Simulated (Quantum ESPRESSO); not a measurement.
# Energy along a hop: V_H in AlH₃

An H vacancy in AlH₃ (R3̄c), in a supercell of 64 atoms with charge +1. A path for an H atom between two relaxed sites was found by the nudged elastic band method with five images, the highest of which climbs to the saddle (PBEsol, Quantum ESPRESSO). Points are images; the line only guides the eye.

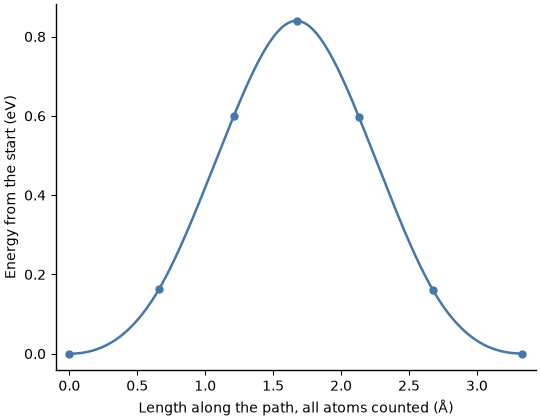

The barrier is 0.84 eV, the same both ways to within 0.01 eV. With an assumed attempt frequency of 10¹³ per second, that means about 34000 hops per second at 500 K. Charged cells stand in a uniform background. The host's structure is taken as given; whether AlH₃ has it at room conditions isn't tested.

Values given without a source come from calculations.

Run time: 8.6 min on 4 MPI ranks of Arm Neoverse V1, shared host (Quantum ESPRESSO's neb.x, nudged elastic band, PBEsol, Al16H47, 63 atoms, charge +1, cutoff 544.2 eV).

[This study's Quantum ESPRESSO runs used version 7.5.]
